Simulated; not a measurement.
**Single-point calculation, with input and output: CaIn$_{2}$As$_{2}$**

CaIn$_{2}$As$_{2}$ (P6₃/mmc, 10 atoms in the cell), computed with DFT PBE, scalar-relativistic, plane waves, PAW, no spin polarisation.

The structure derives from an entry of the Crystallography Open Database. It belongs to a series of runs on one base structure; here: structure reported for this formula (P6_3/mmc, No. 194). Figures and captions count atoms from 1; the log counts them from 0 in places.

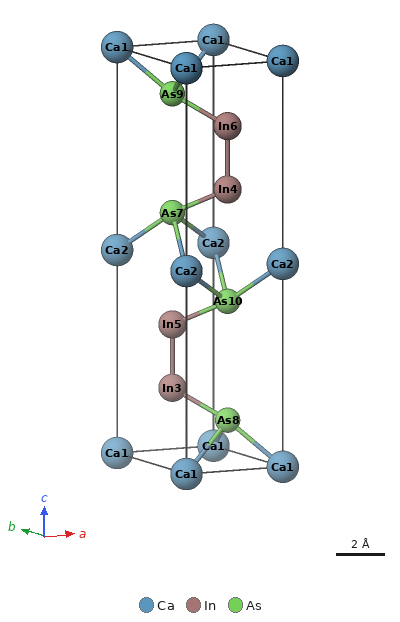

Figure 1. The input geometry (ball-and-stick view of the cell of the calculation, seen at an oblique angle; atoms are numbered from 1 in the order of the input). An atom can appear more than once, as a periodic image.

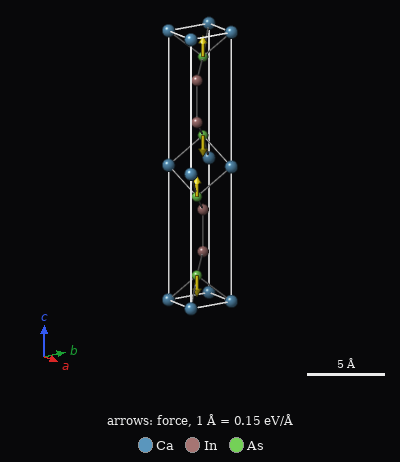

Figure 2. Forces on the atoms as yellow arrows (ball-and-stick view of the cell of the calculation, seen slightly off an axis); the smallest are left out. The largest act on all 4 As atoms (0.22 eV/Å). Atoms are counted from 1 in the order of the input and aren't labelled in the picture. The geometry is not a stationary point of this energy.

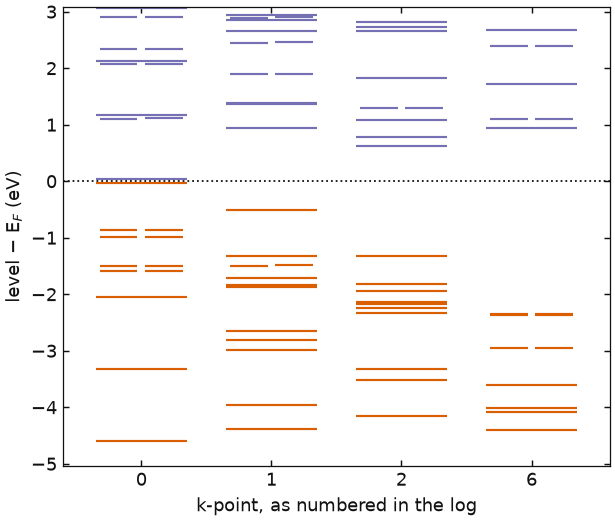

Figure 3. Kohn–Sham levels near the Fermi level (dotted) at the few k-points that the log prints; levels within 0.02 eV of each other stand side by side. Among these points the highest filled and lowest empty levels are 0.07 eV apart, which is the gap on the mesh.

The input that produced these results follows, with the program's output.

The input:
```yaml
crystal:
  lattice:
    - [4.1482014809, 0.0, 0.0]
    - [-2.0741007405, 3.5924478625, 0.0]
    - [0.0, 0.0, 17.726]
  atoms:
    - { symbol: Ca, position: [0.0, 0.0, 0.0] }
    - { symbol: Ca, position: [0.0, 0.0, 0.5] }
    - { symbol: In, position: [0.3333333333, 0.6666666667, 0.17198] }
    - { symbol: In, position: [0.6666666667, 0.3333333333, 0.67198] }
    - { symbol: In, position: [0.3333333333, 0.6666666667, 0.32802] }
    - { symbol: In, position: [0.6666666667, 0.3333333333, 0.82802] }
    - { symbol: As, position: [0.3333333333, 0.6666666667, 0.60362] }
    - { symbol: As, position: [0.6666666667, 0.3333333333, 0.10362] }
    - { symbol: As, position: [0.3333333333, 0.6666666667, 0.89638] }
    - { symbol: As, position: [0.6666666667, 0.3333333333, 0.39638] }
basis:
  ecutwfc: 420
kpoints:
  mp_grid: { grid: [6, 6, 1] }
hamiltonian:
  xc: pbe
scf:
  occupations: { method: gaussian, width: 0.1 }
  lower_state_search: "off"
output:
  forces: true
  stress: true
  eigenvalues: true
```

Run as:
```bash
dft run input.yaml --threads 1 --pin off --max-ram 2560MiB --backend cpu --events-out ev --progress --plain --runs-dir out
```

What the program printed:
```
Engine: dft, aarch64-unknown-linux-gnu
Pseudopotentials: kind: paw
Pseudopotential: Ca, paw, valence charge 10, recommended cutoff 420 eV (normal), Ca.paw
Pseudopotential: In, paw, valence charge 13, recommended cutoff 420 eV (normal), In.paw
Pseudopotential: As, paw, valence charge 15, recommended cutoff 420 eV (normal), As.paw
Functional definition: PBE
  parameter kappa = 0.804
  parameter beta = 0.06672455060314922
  exchange = pbe_x(kappa = kappa, mu = beta*pi^2/3)
  correlation = pbe_c(beta = beta)
Crystal: 10 atoms, lattice volume = 264.156 Å³
Basis set: ecut = 420 eV, 5093 PW (Γ), exchange–correlation on 60×60×240 points (8 copies of the dense FFT grid, shifted against one another)
Bands: 80, of which v1, the nominal top of the filled ones, is band 66 counted from 1 (65 counted from 0)
Symmetry: 24 space group operations
Space group: P63/mmc (ITA 194), of the structure as read, at distance tolerance 6.4e-5 Å
k-points: 7 of 36
Non-local potential: Ca, projectors of the file, l = 0: 3, l = 1: 2, l = 2: 2
Non-local potential: In, projectors of the file, l = 0: 2, l = 1: 2, l = 2: 2, l = 3: 2
Non-local potential: As, projectors of the file, l = 0: 2, l = 1: 2, l = 2: 3, l = 3: 1
PAW form: soft (Blöchl's): semilocal exchange-correlation on the pseudo side does not see the compensation charge
PAW one-centre angular grid: Ca, 110 points (default); XC on 64 Gauss nodes
PAW one-centre angular grid: In, 590 points (default); XC on 64 Gauss nodes
PAW one-centre angular grid: As, 590 points (default); XC on 64 Gauss nodes
Initial density: superposition of atomic densities (neutral atoms: chi_scale 0, normalization atom), corrected by the library's trained network
Initial wavefunctions: pseudopotential atomic-orbital guess
Functional: x = pbe(κ = 0.804, μ = 0.2195149727645171), c = pbe(β = 0.06672455060314922)
SCF iter   1: F=—  HF=-45455.493395 eV  |F-HF|=—  |Δ(HF+E_count)|=         —  Δρ=2.98e-3  dr2=6.09e-2  ethr=1.77e-3  ⟨swp⟩=9.1  Hψ=2399  notcnv=0
preconditioner: auto → LDOS  [metal: Δε(μ)=0.074 eV  Ē_g=12.789 eV  σ=0.100 eV  W_gap=0.40  n_scr=66 (ndim 8)  ℏωp=19.9 eV  f_vac=0.041  D(μ)=0.58/eV (n_scr^D=2)  β→1.0]
SCF iter   2: F=—  HF=-45455.552551 eV  |F-HF|=—  |Δ(HF+E_count)|=   5.92e-2  Δρ=3.63e-3  dr2=3.74e-1  ethr=4.61e-5  ⟨swp⟩=3.0  Hψ=1323  notcnv=0  defer=52
SCF iter   3: F=—  HF=-45455.493084 eV  |F-HF|=—  |Δ(HF+E_count)|=   5.95e-2  Δρ=9.61e-4  dr2=1.61e-2  ethr=4.61e-5  ⟨swp⟩=3.0  Hψ=832  notcnv=0  defer=52
SCF iter   4: F=—  HF=-45455.490237 eV  |F-HF|=—  |Δ(HF+E_count)|=   2.85e-3  Δρ=2.05e-4  dr2=2.55e-4  ethr=1.22e-5  ⟨swp⟩=2.0  Hψ=812  notcnv=0  defer=38
SCF iter   5: F=—  HF=-45455.490153 eV  |F-HF|=—  |Δ(HF+E_count)|=   8.43e-5  Δρ=4.01e-5  dr2=3.42e-6  ethr=1.93e-7  ⟨swp⟩=2.0  Hψ=957  notcnv=0  defer=38
SCF iter   6: F=—  HF=-45455.489859 eV  |F-HF|=—  |Δ(HF+E_count)|=   2.94e-4  Δρ=1.24e-5  dr2=8.63e-7  ethr=2.59e-9  ⟨swp⟩=2.0  Hψ=995  notcnv=0  defer=26
SCF iter   7: F=—  HF=-45455.489859 eV  |F-HF|=—  |Δ(HF+E_count)|=   1.94e-7  Δρ=4.09e-6  dr2=1.01e-7  ethr=6.54e-10  ⟨swp⟩=2.0  Hψ=774  notcnv=0  defer=26
SCF iter   8: F=-45455.489859 eV  HF=-45455.489859 eV  |F-HF|=2.82e-9  |Δ(HF+E_count)|=   8.51e-9  Δρ=8.82e-7  dr2=1.48e-9  ethr=7.58e-11  ⟨swp⟩=9.6  Hψ=2355  notcnv=0
SCF 1 converged in 8 iterations: F = -45455.489859 eV  dr2 = 1.48e-9
  greatest PAW one-centre occupation: 0.999 electrons in one spin orbital (limit 2), on the As atom at site 9 (counted from 0), in its partial waves of l = 2
SCF converged after 8 iterations
Free energy (F): -45455.489859 eV
Harris-Foulkes:  -45455.489859 eV  (|F-HF|=2.82e-9)
Internal energy: -45455.486964 eV  (E = F + TS)
E sigma→0 (E₀):  -45455.488412 eV
Entropy (-TS):   -0.002896 eV (-0.290 meV/atom)
Fermi energy:    9.192442 eV
--- Per-component energies (eV) ---
  E_band       = -1430.541343
  E_kinetic    = 1945.741574
  E_local      = -14196.063987  (includes V_loc(G=0)·N_el)
  E_nonlocal   = -1087.992025
  E_hartree    = 6691.660373
  E_xc         = -1456.291280
  E_vxc        = -1061.689574  (∫ρ·V_xc dr)
  E_paw        = -25676.703277  (= ΣΔE_a)
  E_vpaw       = -413.858624  (= ΣTr[D̂ρ^β])
  E_aug_tail   = 0.000123  (compensation charges beyond the density's cutoff)
  E_ewald      = -11675.838466
  E_smearing   = -0.002896  (= −TS)
  E_closure    = -0.000000  (closes the sum)
  Σ components = -45455.489859   (vs F -45455.489859, Δ=0.00e0)
--- Forces (eV/Å), atoms counted from 1 ---
  atom   1  Ca     0.00000000    -0.00000000     0.00000000
  atom   2  Ca    -0.00000000     0.00000000    -0.00000000
  atom   3  In     0.00000000     0.00000000    -0.00642400
  atom   4  In    -0.00000000    -0.00000000    -0.00642400
  atom   5  In     0.00000000     0.00000000     0.00642400
  atom   6  In    -0.00000000    -0.00000000     0.00642400
  atom   7  As     0.00000000     0.00000000    -0.21576562
  atom   8  As    -0.00000000    -0.00000000    -0.21576562
  atom   9  As     0.00000000     0.00000000     0.21576562
  atom  10  As    -0.00000000    -0.00000000     0.21576562
  max |Σ_I F_I| component: 1.97e-17 eV/Å
--- Stress (GPa, compression-positive) ---
        2.663576      -0.000000      -0.000000
        0.000000       2.663576       0.000000
       -0.000000       0.000000       2.137000
  P = ⅓ Tr σ = 2.4881 GPa (24.881 kbar)
--- Band table (eV; the first three rows and the last of 7) ---
  k-point 0: bands = ["-32.4426", "-32.4426", "-26.2860", "-26.2860", "-26.2860", "-26.2860", "-26.2860", "-26.2860", "-26.2860", "-26.2860", "-26.2586", "-26.2586", "-26.2586", "-26.2586", "-26.2585", "-26.2585", "-26.2585", "-26.2585", "-26.2455", "-26.2455", "-26.2454", "-26.2454", "-13.5198", "-13.5198", "-13.4274", "-13.4274", "-13.4274", "-13.4274", "-6.1468", "-6.1467", "-5.9425", "-5.9425", "-5.9423", "-5.9423", "-5.8503", "-5.8503", "-5.8500", "-5.8500", "-5.8397", "-5.8397", "-5.8395", "-5.8395", "-5.6715", "-5.6715", "-5.6713", "-5.6713", "-5.5872", "-5.5870", "-2.9761", "-2.8110", "-2.6945", "-2.4924", "2.7168", "3.2057", "4.6033", "5.8659", "7.1441", "7.6086", "7.6086", "7.6873", "7.6873", "8.2041", "8.2041", "8.3336", "8.3336", "9.1592", "9.2274", "10.2990", "10.3132", "10.3613", "11.2687", "11.2687", "11.3112", "11.5383", "11.5383", "12.0966", "12.0966", "12.2657", "12.3304", "12.3304"]
  k-point 1: bands = ["-32.4414", "-32.4414", "-26.2860", "-26.2860", "-26.2860", "-26.2860", "-26.2858", "-26.2858", "-26.2857", "-26.2857", "-26.2587", "-26.2587", "-26.2586", "-26.2586", "-26.2585", "-26.2585", "-26.2585", "-26.2584", "-26.2453", "-26.2453", "-26.2453", "-26.2453", "-13.5149", "-13.5149", "-13.4468", "-13.4468", "-13.4317", "-13.4317", "-6.1399", "-6.1398", "-5.9731", "-5.9718", "-5.9425", "-5.9424", "-5.8650", "-5.8647", "-5.8559", "-5.8558", "-5.8369", "-5.8368", "-5.8254", "-5.8252", "-5.6889", "-5.6879", "-5.6735", "-5.6732", "-5.5651", "-5.5650", "-2.7046", "-2.5466", "-2.4638", "-2.2765", "2.9056", "3.2139", "4.8024", "5.2314", "6.2117", "6.3894", "6.5484", "7.3153", "7.3476", "7.4722", "7.6926", "7.7054", "7.8654", "8.6750", "10.1356", "10.5517", "10.5823", "11.0846", "11.0853", "11.6358", "11.6527", "11.8491", "12.0422", "12.0892", "12.1030", "12.1351", "12.2853", "12.4613"]
  k-point 2: bands = ["-32.4392", "-32.4392", "-26.2860", "-26.2860", "-26.2858", "-26.2858", "-26.2854", "-26.2854", "-26.2853", "-26.2853", "-26.2588", "-26.2588", "-26.2586", "-26.2586", "-26.2586", "-26.2586", "-26.2584", "-26.2584", "-26.2451", "-26.2451", "-26.2450", "-26.2450", "-13.5054", "-13.5054", "-13.4848", "-13.4848", "-13.4401", "-13.4401", "-6.1271", "-6.1267", "-6.0296", "-6.0274", "-5.9448", "-5.9445", "-5.9150", "-5.9139", "-5.8671", "-5.8668", "-5.8077", "-5.8077", "-5.7966", "-5.7965", "-5.7106", "-5.7087", "-5.6772", "-5.6769", "-5.5307", "-5.5306", "-2.0306", "-1.9031", "-1.8979", "-1.7594", "2.8271", "2.9282", "3.8495", "4.0842", "5.0390", "5.6705", "5.8774", "6.8633", "6.9405", "7.0214", "7.0548", "7.2410", "7.3663", "7.8678", "9.8117", "9.9732", "10.2763", "10.4857", "10.4912", "11.0115", "11.8545", "11.9168", "12.0169", "12.4966", "12.5357", "12.6133", "12.6907", "12.8037"]
  k-point 6: bands = ["-32.4375", "-32.4375", "-26.2856", "-26.2856", "-26.2854", "-26.2854", "-26.2854", "-26.2854", "-26.2853", "-26.2853", "-26.2587", "-26.2587", "-26.2587", "-26.2587", "-26.2585", "-26.2585", "-26.2585", "-26.2585", "-26.2449", "-26.2449", "-26.2449", "-26.2449", "-13.4977", "-13.4977", "-13.4800", "-13.4800", "-13.4800", "-13.4800", "-6.1103", "-6.1103", "-6.0571", "-6.0571", "-5.9638", "-5.9625", "-5.9347", "-5.9347", "-5.8496", "-5.8496", "-5.8138", "-5.8134", "-5.7929", "-5.7929", "-5.7003", "-5.6985", "-5.6961", "-5.6961", "-5.5122", "-5.5122", "-1.3312", "-1.3312", "-1.2620", "-1.2620", "2.4690", "2.4690", "3.3332", "3.3332", "4.7963", "5.1006", "5.1842", "5.5799", "6.2490", "6.2490", "6.8220", "6.8220", "6.8480", "6.8480", "10.1285", "10.2983", "10.2983", "10.9204", "11.5810", "11.5810", "11.8737", "12.4360", "12.4736", "12.4736", "12.4922", "12.4922", "12.7136", "13.2409"]
```

Key numbers:

- outcome: converged
- space group (tolerance 0.01 Å): P6₃/mmc (194)
- electrons treated: 132
- free energy: −45455.4899 eV
- Fermi energy: 9.192 eV
- gap on the k-point mesh: 0.07 eV
- pressure: 2.49 GPa
- largest force (length of the vector): 0.216 eV/Å
- hardware: 1 thread of Arm Neoverse V2, 24 GiB of memory available, shared host
- wall time: 9.6 s
- peak memory: 0.54 GiB
